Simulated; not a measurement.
# Ge3N4 (Fd-3m): G0W0 under other settings

A base run on Ge3N4 (Fd-3m), then changed inputs.

Calculated with an electronic-structure code; G0W0 on PBE, plane waves, PAW; PAW set soft_1.

## (1) Set-up

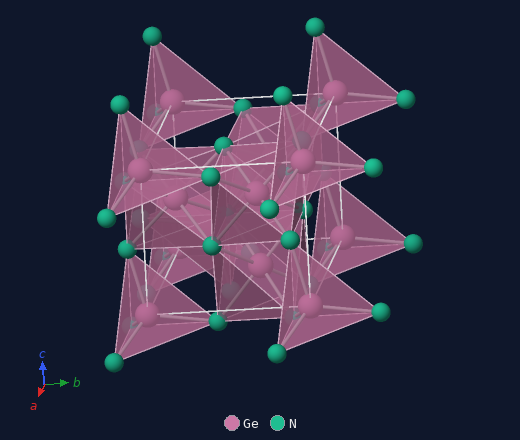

The cell as given, slightly off an axis (germanium pink, nitrogen teal). Some periodic images of atoms are drawn too.

Coordinates:

```xyz
14
Lattice="0.0000 4.1546 4.1546 4.1546 0.0000 4.1546 4.1546 4.1546 0.0000" Properties=species:S:1:pos:R:3 pbc="T T T"
Ge    5.1932    5.1932    5.1932
Ge    5.1932    3.1159    3.1159
Ge    3.1159    3.1159    5.1932
Ge    3.1159    5.1932    3.1159
Ge    0.0000    0.0000    0.0000
Ge    2.0773    2.0773    2.0773
N     3.1840    3.1840    3.1840
N     7.2023    5.2613    5.2613
N     5.1251    5.1251    3.1840
N     5.2613    7.2023    5.2613
N     3.1840    5.1251    5.1251
N     7.2023    7.2023    7.2023
N     5.1251    3.1840    5.1251
N     5.2613    5.2613    7.2023
```

The cell and positions come from the Crystallography Open Database and are kept as given unless a step says otherwise. This is not the form that Ge3N4 usually takes at ambient conditions.

## (2) The base run: 2×2×2 mesh, 365 empty bands, screening to 108 eV, PAW set soft_1 files

G0W0 replaces the xc potential by the self-energy, built once from these orbitals. Only a window of levels is corrected, while the sums run over the empty bands that the input names. This step takes PAW set soft_1 files.

Input file input.yaml:

```yaml
crystal:
  lattice:
    - [0.0, 4.15455, 4.15455]
    - [4.15455, 0.0, 4.15455]
    - [4.15455, 4.15455, 0.0]
  atoms:
    - { symbol: Ge, position: [0.625, 0.625, 0.625] }
    - { symbol: Ge, position: [0.125, 0.625, 0.625] }
    - { symbol: Ge, position: [0.625, 0.625, 0.125] }
    - { symbol: Ge, position: [0.625, 0.125, 0.625] }
    - { symbol: Ge, position: [0.0, 0.0, 0.0] }
    - { symbol: Ge, position: [0.25, 0.25, 0.25] }
    - { symbol: "N", position: [0.3832, 0.3832, 0.3832] }
    - { symbol: "N", position: [0.3996, 0.8668, 0.8668] }
    - { symbol: "N", position: [0.3832, 0.3832, 0.8504] }
    - { symbol: "N", position: [0.8668, 0.3996, 0.8668] }
    - { symbol: "N", position: [0.8504, 0.3832, 0.3832] }
    - { symbol: "N", position: [0.8668, 0.8668, 0.8668] }
    - { symbol: "N", position: [0.3832, 0.8504, 0.3832] }
    - { symbol: "N", position: [0.8668, 0.8668, 0.3996] }
kpoints:
  mp_grid: { grid: [2, 2, 2] }
hamiltonian:
  xc: pbe
  pseudopotentials: { kind: paw, paw: { folder: soft_1 } }
scf:
  occupations: { method: fixed }
gw:
  n_empty_bands: 365
  ecut_chi: 108
  qp_bands: [v4, c4]
  qp_kpoints: band_edges
  screening: { model: contour_deformation }
```

Started as:

```sh
> dft run input.yaml --threads 2 --pin off --max-ram 73728MiB --backend cuda --events-out ev --progress --plain --runs-dir out --devices 1 --max-vram 13GiB
```

Numbers of over 12 decimals in the logs are rounded to 6 here.

Output:

```text
GPUs: using 1 of 1 available (devices: 1).
Engine: dft, x86_64-unknown-linux-gnu
Pseudopotentials: kind: paw
Pseudopotential: Ge, paw, valence charge 14, recommended cutoff 420 eV (normal), soft_1/Ge.paw
Pseudopotential: N, paw, valence charge 5, recommended cutoff 420 eV (normal), soft_1/N.paw
Functional definition: PBE
  parameter kappa = 0.804
  parameter beta = 0.066725
  exchange = pbe_x(kappa = kappa, mu = beta*pi^2/3)
  correlation = pbe_c(beta = beta)
device memory: the entry about to start is reckoned to put 2.6 GiB on a device that reports 51.4 GiB free (of which the cap on the GPU budget leaves the run 13.0 GiB)
GPU FFT provider: cuFFT
GPU libraries: cuBLAS 13.8.2, cuFFT 12.4.0, cuSOLVER 12.3.4
Crystal: 14 atoms, lattice volume = 143.417 Å³
Basis set: ecut = 420 eV, 2741 PW (Γ)
Bands: 76, of which v1, the nominal top of the filled ones, is band 62 counted from 1 (61 counted from 0)
Symmetry: 48 space group operations
Space group: Fd-3m (ITA 227), of the structure as read, at distance tolerance 5.2e-5 Å
k-points: 3 of 8
Non-local potential: Ge, projectors of the file, l = 0: 2, l = 1: 2, l = 2: 3, l = 3: 1
Non-local potential: N, projectors of the file, l = 0: 2, l = 1: 2, l = 2: 1
PAW form: soft (Blöchl's): semilocal exchange-correlation on the pseudo side does not see the compensation charge
PAW one-centre angular grid: Ge, 590 points (default); XC on 64 Gauss nodes
PAW one-centre angular grid: N, 110 points (default); XC on 64 Gauss nodes
Initial density: superposition of atomic densities (chi_scale 0.1, normalization cell, long waves kept (reshape's long-wave potential 0.00 eV rms))
Initial wavefunctions: pseudopotential atomic-orbital guess
GPU buffer pool allocated for 64000 grid points (all kernels)
GPU transforms: local potential and band sums: pruned to the plane-wave sphere, on 40×40×40
Functional: x = pbe(κ = 0.804, μ = 0.219515), c = pbe(β = 0.066725)
SCF iter   1: F=—  HF=-28845.253880 eV  |F-HF|=—  |Δ(HF+E_count)|=         —  Δρ=1.23e-1  dr2=1.95e1  ethr=3.10e-3  ⟨swp⟩=5.0  Hψ=755  notcnv=0  defer=32
preconditioner: auto → Resta (q_TF=auto, 2.663 Å⁻¹)  ε∞=3.6  [insulator: Δε(μ)=2.795 eV  Ē_g=21.553 eV  n_scr=58 (ndim 8)  ℏωp=34.5 eV  f_vac=0.000  ε∞_Penn≈3.6]
SCF iter   2: F=—  HF=-28839.982414 eV  |F-HF|=—  |Δ(HF+E_count)|=    5.27e0  Δρ=4.69e-2  dr2=1.66e0  ethr=3.10e-3  ⟨swp⟩=3.0  Hψ=387  notcnv=0  defer=32
SCF iter   3: F=—  HF=-28839.797112 eV  |F-HF|=—  |Δ(HF+E_count)|=   1.85e-1  Δρ=2.06e-2  dr2=3.37e-1  ethr=1.34e-3  ⟨swp⟩=2.3  Hψ=316  notcnv=0  defer=34
SCF iter   4: F=—  HF=-28839.796057 eV  |F-HF|=—  |Δ(HF+E_count)|=   1.05e-3  Δρ=3.01e-3  dr2=1.35e-2  ethr=2.72e-4  ⟨swp⟩=3.0  Hψ=401  notcnv=0  defer=34
[...]
NSCF: frozen V_eff on 1 k-points
device memory: the entry about to start is reckoned to put 1.1 GiB on a device that reports 51.7 GiB free (of which the cap on the GPU budget leaves the run 13.0 GiB)
NSCF: frozen V_eff on 1 k-points
SCF converged after 9 iterations
Free energy (F): -28839.791917 eV
Harris-Foulkes:  -28839.791917 eV  (|F-HF|=6.21e-8)
Internal energy: -28839.791917 eV  (E = F + TS)
E sigma→0 (E₀):  -28839.791917 eV
Fermi energy:    11.590620 eV
--- Per-component energies (eV) ---
  E_band       = -423.308687
  E_kinetic    = 1596.136924
  E_local      = -12634.671622  (includes V_loc(G=0)·N_el)
  E_nonlocal   = 1625.402754
  E_hartree    = 5983.266939
  E_xc         = -899.177793
  E_vxc        = -987.964081  (∫ρ·V_xc dr)
  E_paw        = -13150.049969  (= ΣΔE_a)
  E_vpaw       = -1988.746614  (= ΣTr[D̂ρ^β])
  E_aug_tail   = 0.007282  (compensation charges beyond the density's cutoff)
  E_ewald      = -11360.706431
  E_smearing   = -0.000000  (= −TS)
  E_closure    = 0.000000  (closes the sum)
  Σ components = -28839.791917   (vs F -28839.791917, Δ=0.00e0)
--- Band table (eV) ---
  k-point 0: bands = [... 58 lower, 11.2904, 11.5906, 11.5906, 11.5906, 13.4461, 13.6789, 13.6789, 13.6789, ... 10 higher]
  k-point 1: bands = [... 58 lower, 10.9166, 11.0407, 11.5004, 11.5004, 15.0778, 15.1796, 16.2753, 16.2753, ... 10 higher]
  k-point 2: bands = [... 58 lower, 10.6415, 10.6415, 11.4400, 11.4400, 16.2746, 16.2746, 17.0499, 17.0499, ... 10 higher]
--- G₀W₀: contour deformation, 6 samples at zero and on the imaginary axis and 1 off it, 8 q-points, 365 empty bands' worth ---
  eigenvalues of the whole cell's RPA ε∞ on this k-mesh (on a slab, of 1 + 4πα/V) = 10.3375, 10.3375, 10.3375; static W/v taken at q = 0 is 0.096735
  bands read: the sum over 427 bands ends inside a degenerate multiplet in 3 slots, whose members it reads at an even weight; the widest, k=0: bands 427 to 429 (counted from 1) at 1/3 each
  gw.qp_kpoints: band_edges: 3 of 3 stored k-points solved, in 1 pass; an edge of the gap read off the rows below is read off those points alone
    ik  band        ε_KS         Σx   Σc(E_QP)       V_xc       Z   E_QP_lin       E_QP  E_QP is
     0    59     11.2904   -22.6528     3.5578   -18.8316  0.7616    11.0260    11.0270  root
     0    60     11.5906   -22.4589     3.5231   -18.7001  0.7620    11.3541    11.3549  root
     0    61     11.5906   -22.4589     3.5231   -18.7001  0.7620    11.3541    11.3549  root
     0    62     11.5906   -22.4589     3.5231   -18.7001  0.7620    11.3541    11.3549  root
     0    63     13.4461   -13.9270    -4.2133   -18.9858  0.7898    14.3012    14.2916  root
     0    64     13.6789   -10.6340    -4.0285   -15.1046  0.8049    14.1232    14.1210  root
     0    65     13.6789   -10.6340    -4.0285   -15.1046  0.8049    14.1232    14.1210  root
     0    66     13.6789   -10.6340    -4.0285   -15.1046  0.8049    14.1232    14.1210  root
[...]
2    63     16.2746   -12.5264    -4.6832   -18.1193  0.7771    17.1957    17.1843  root
     2    64     16.2746   -12.5264    -4.6832   -18.1193  0.7771    17.1957    17.1843  root
     2    65     17.0499   -12.3921    -4.6362   -17.9374  0.7806    17.9745    17.9589  root
     2    66     17.0499   -12.3921    -4.6362   -17.9374  0.7806    17.9745    17.9589  root
```

Wall time 5.9 s (1 × NVIDIA H100 80GB HBM3 (shared by 6 runs) with 2 threads of AMD EPYC 7R13 (Zen 3), shared host); peak memory 1.2 GiB; 5.5 s of CPU time.

In the SCF lines HF is the Harris–Foulkes energy and dr2 the Hartree energy of the density residual, in eV; the loop may stop once dr2 is under the threshold and the program's other checks hold. Hψ counts applications of the Hamiltonian.

Numbers from this step:

| Item | Value |
| --- | --- |
| bands summed | 427 |
| RPA ε∞ on this mesh (eigenvalues) | 10.34, 10.34, 10.34 |
| plane waves in the screening matrix | 339 |
| q-points in the mesh | 8 |
| G0W0 gap on the mesh | 2.766 eV |
| k of the valence top | 0, 0, 0 |
| k of the conduction bottom | 0, 0, 0 |
| starting gap on the mesh | 1.856 eV |
| Z at the valence top | 0.7620 |
| Z at the conduction bottom | 0.8049 |
| least direct G0W0 gap on the computed points | 2.766 eV |

The gap on the mesh goes from 1.86 eV to 2.77 eV, a correction of +0.91 eV, though a band edge has moved to another state.

## (3) Variant: all filled levels at the zone centre

Changes to input.yaml since step 2:

```diff
@@ -28,6 +28,6 @@
 gw:
-  n_empty_bands: 365
-  ecut_chi: 108
-  qp_bands: [v4, c4]
-  qp_kpoints: band_edges
+  n_empty_bands: 325
+  ecut_chi: 100
+  qp_bands: [lowest, c2]
+  qp_kpoints: [[0, 0, 0]]
   screening: { model: contour_deformation }
```

Output:

```text
GPUs: using 1 of 1 available (devices: 1).
[...]
GPU FFT provider: cuFFT
GPU libraries: cuBLAS 13.8.2, cuFFT 12.4.0, cuSOLVER 12.3.4
Crystal: 14 atoms, lattice volume = 143.417 Å³
Basis set: ecut = 420 eV, 2741 PW (Γ)
Bands: 76, of which v1, the nominal top of the filled ones, is band 62 counted from 1 (61 counted from 0)
Symmetry: 48 space group operations
[...]
k-points: 3 of 8
[...]
GPU buffer pool allocated for 64000 grid points (all kernels)
[...]
SCF iter   1: F=—  HF=-28845.253880 eV  |F-HF|=—  |Δ(HF+E_count)|=         —  Δρ=1.23e-1  dr2=1.95e1  ethr=3.10e-3  ⟨swp⟩=5.0  Hψ=755  notcnv=0  defer=32
[...]
SCF iter   9: F=-28839.791917 eV  HF=-28839.791917 eV  |F-HF|=6.21e-8  |Δ(HF+E_count)|=   7.99e-7  Δρ=6.77e-6  dr2=4.04e-8  ethr=8.06e-11  ⟨swp⟩=14.3  Hψ=1024  notcnv=0
SCF 1 converged in 9 iterations: F = -28839.791917 eV  dr2 = 4.04e-8
[...]
NSCF: frozen V_eff on 3 k-points
[...]
G₀W₀ screening: q 1/3
[... further progress lines ...]
[...]
SCF converged after 9 iterations
Free energy (F): -28839.791917 eV
[...]
Internal energy: -28839.791917 eV  (E = F + TS)
E sigma→0 (E₀):  -28839.791917 eV
Fermi energy:    11.590620 eV
[...]
--- Band table (eV) ---
  k-point 0: bands = [... 58 lower, 11.2904, 11.5906, 11.5906, 11.5906, 13.4461, 13.6789, 13.6789, 13.6789, ... 10 higher]
  k-point 1: bands = [... 58 lower, 10.9166, 11.0407, 11.5004, 11.5004, 15.0778, 15.1796, 16.2753, 16.2753, ... 10 higher]
[...]
0     4    -12.8839   -62.1890    10.9739   -47.0941  0.7371   -17.2734   -17.0049  root ?
     0     5    -12.8839   -62.1890    10.9739   -47.0941  0.7371   -17.2734   -17.0049  root ?
     0     6    -12.8839   -62.1890    10.9739   -47.0941  0.7371   -17.2734   -17.0049  root ?
     0     7    -12.8118   -62.3912    10.9222   -47.3437  0.7368   -17.2184   -16.9372  root ?
     0     8    -12.8118   -62.3912    10.9222   -47.3437  0.7368   -17.2184   -16.9372  root ?
[...]
0    27    -12.2118   -62.4820    10.8848   -47.3494  0.7480   -16.7309   -16.4597  root ?
     0    28    -12.1701   -62.5817    10.8275   -47.5320  0.7484   -16.6618   -16.3924  root ?
     0    29    -12.1701   -62.5817    10.8275   -47.5320  0.7484   -16.6618   -16.3924  root ?
     0    30    -12.1701   -62.5817    10.8275   -47.5320  0.7484   -16.6618   -16.3924  root ?
     0    31     -6.3411   -26.5359     9.3496   -16.5109  0.6591    -7.0222    -7.0165  root
     0    32     -3.5400   -27.2806     8.7879   -17.8509  0.6943    -4.1916    -4.1818  root
     0    33     -2.5216   -27.7645     8.6700   -18.4069  0.6987    -3.2190    -3.2091  root
     0    34     -2.5216   -27.7645     8.6700   -18.4069  0.6987    -3.2190    -3.2091  root
     0    35     -2.5216   -27.7645     8.6700   -18.4069  0.6987    -3.2190    -3.2091  root
     0    36     -1.5181   -29.0826     8.3771   -19.9783  0.7078    -2.2542    -2.2452  root
     0    37     -1.5181   -29.0826     8.3771   -19.9783  0.7078    -2.2542    -2.2452  root
     0    38     -1.5181   -29.0826     8.3771   -19.9783  0.7078    -2.2542    -2.2452  root
[...]
0    61     11.5906   -22.4589     3.5688   -18.7001  0.7625    11.4001    11.4006  root
     0    62     11.5906   -22.4589     3.5688   -18.7001  0.7625    11.4001    11.4006  root
     0    63     13.4461   -13.9270    -4.1642   -18.9858  0.7904    14.3517    14.3407  root
     0    64     13.6789   -10.6340    -3.9909   -15.1046  0.8050    14.1612    14.1586  root
```

Elapsed: 6.6 s, on 1 × NVIDIA H100 80GB HBM3 (shared by 6 runs) with 2 threads; peak memory 1.2 GiB.

(Continued in part 2 of 2.)

[Paths, hosts, dates, memory and timing lines, banners, echoed tables and standing remarks are left out of the program output.]

[Logs are printed without paths, hosts, clocks, repeated set-up lines and the standing remarks that a program may print on its own settings, such as how far it seeks lower states.]

[Runs of the session that timed out or met a known fault of the program may be left out.]

[Cells called generated may have been cut or substituted from an entry of the Crystallography Open Database or the Materials Project.]

[Hosts, paths, dates, database ids (printed as entryN), source tags and the programs' standing remarks are cut or masked in the printed files.]
